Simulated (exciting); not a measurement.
**Energy of Cu along an even scaling of the cell**

System: Cu (Fm-3m, 1 atom in the cell).
Method: Kohn-Sham DFT of a periodic cell, PBE, all-electron LAPW+lo, shipped species files, no spin polarisation (exciting sodium).

The 7 runs differ only in the geometry, by an even scaling of the cell at fixed fractional positions. The structure derives from an entry of the Crystallography Open Database.

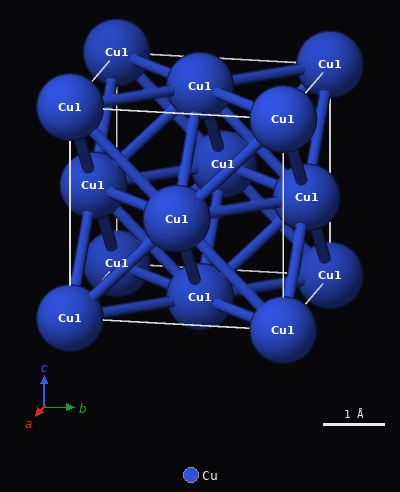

Figure 1. The structure of run 4 (ball-and-stick view of the cell 4 times as large as that of the calculation, set on its symmetry axes, seen slightly off an axis; atoms are numbered from 1 in the order of the input).

### Input of run 4
```
<input>
  <title>Cu</title>
  <structure speciespath="./" tshift="false">
    <crystal scale="1">
      <basevect>0.000000000000 3.415679970261 3.415679970261</basevect>
      <basevect>3.415679970261 0.000000000000 3.415679970261</basevect>
      <basevect>3.415679970261 3.415679970261 0.000000000000</basevect>
    </crystal>
    <species speciesfile="Cu.xml" rmt="2">
      <atom coord="0.000000000000 0.000000000000 0.000000000000"/>
    </species>
  </structure>
  <groundstate do="fromscratch" ngridk="13 13 13" rgkmax="9" gmaxvr="14" lmaxapw="10" lmaxmat="10" lmaxvr="8" xctype="GGA_PBE" stype="Fermi Dirac" swidth="0.00183747" nempty="12" ValenceRelativity="iora*" epsengy="1e-05" epspot="1e-05" maxscl="60" tforce="true" outputlevel="normal"/>
  <properties>
    <chargedensityplot>
      <plot3d>
        <box grid="13 13 13">
          <origin coord="0 0 0"/>
          <point coord="1 0 0"/>
          <point coord="0 1 0"/>
          <point coord="0 0 1"/>
        </box>
      </plot3d>
    </chargedensityplot>
    <elfplot>
      <plot3d>
        <box grid="13 13 13">
          <origin coord="0 0 0"/>
          <point coord="1 0 0"/>
          <point coord="0 1 0"/>
          <point coord="0 0 1"/>
        </box>
      </plot3d>
    </elfplot>
    <exccplot>
      <plot3d>
        <box grid="13 13 13">
          <origin coord="0 0 0"/>
          <point coord="1 0 0"/>
          <point coord="0 1 0"/>
          <point coord="0 0 1"/>
        </box>
      </plot3d>
    </exccplot>
  </properties>
</input>
```

Command:
```bash
OMP_NUM_THREADS=1 exciting_smp
```

Lattice vectors (Å) and fractional positions of run 4:
```
   0.000000    1.807500    1.807500
   1.807500    0.000000    1.807500
   1.807500    1.807500    0.000000
Cu  0.000000  0.000000  0.000000
```

Run 2 has the same physical settings and fractional positions; its lattice vectors (Å) are:
```
   0.000000    1.783071    1.783071
   1.783071    0.000000    1.783071
   1.783071    1.783071    0.000000
```

### Results, with one run withheld

| run | volume per atom (Å³) | free energy per atom, from the lowest run given (meV) |
| --- | --- | --- |
| 1 | 11.102 | 30.61 |
| 2 | 11.338 | ? |
| 3 | 11.574 | 5.19 |
| 4 | 11.810 | 0.35 |
| 5 | 12.047 | 0.00 |
| 6 | 12.283 | 3.48 |
| 7 | 12.519 | 10.51 |

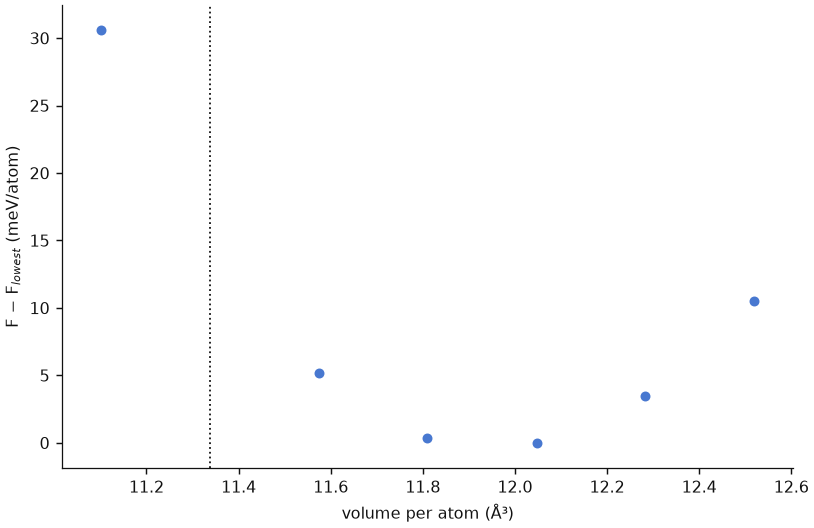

Figure 2. Free energy per atom of the runs given; the dotted line marks run 2.

Estimate the energy of run 2 from the others.

A cubic polynomial in V^(−2/3) (the Birch–Murnaghan form), fitted to the 6 runs given, misses them by at most 0.03 meV per atom. With x = V^(−2/3) − 0.19214 Å⁻², it reads F = −0.16051 + 531.26 x + 3.2719e+05 x² + 1.1127e+06 x³ (meV per atom). At run 2 it gives 15.05 meV per atom, and the run itself gives 15.07. The fit has its minimum at 11.949 Å³ per atom, where V d²F/dV² gives 142 GPa: the bulk modulus at this level, since symmetry fixes the shape and the positions.

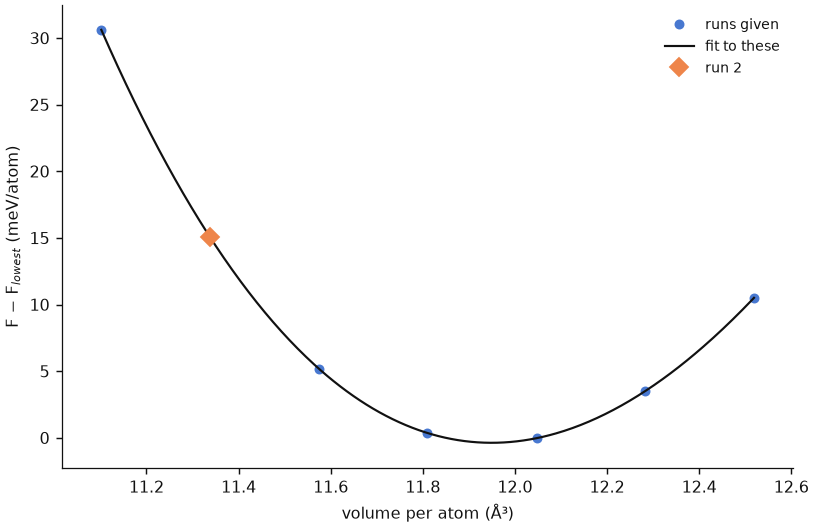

Figure 3. The fit and the withheld run.

### Some lines of the output (run 2)
```
[...]
 Absolute change in total energy   (target) :  0.727696E-03  ( 0.100000E-04)
 Total energy                               :     -1655.03150953
 Fermi energy                               :         0.32396624
 DOS at Fermi energy (states/Ha/cell)       :         8.82687613
 Absolute change in total energy   (target) :  0.199156E-03  ( 0.100000E-04)
 Total energy                               :     -1655.03150811
 Fermi energy                               :         0.32396623
 DOS at Fermi energy (states/Ha/cell)       :         8.82690247
 Absolute change in total energy   (target) :  0.142625E-05  ( 0.100000E-04)
 Total energy                               :     -1655.03150686
 DOS at Fermi energy (states/Ha/cell)       :         8.82690264
 Absolute change in total energy   (target) :  0.124437E-05  ( 0.100000E-04)
 Total energy                               :     -1655.03150682
 DOS at Fermi energy (states/Ha/cell)       :         8.82690263
```

Wall-clock times: PBE equation of state (6 runs), 22 to 27 s each; PBE single point, 34 s. They ran on one thread of Arm Neoverse V2. The times give a sense of scale, and aren't a controlled comparison. The hosts were shared, so the times are rough.
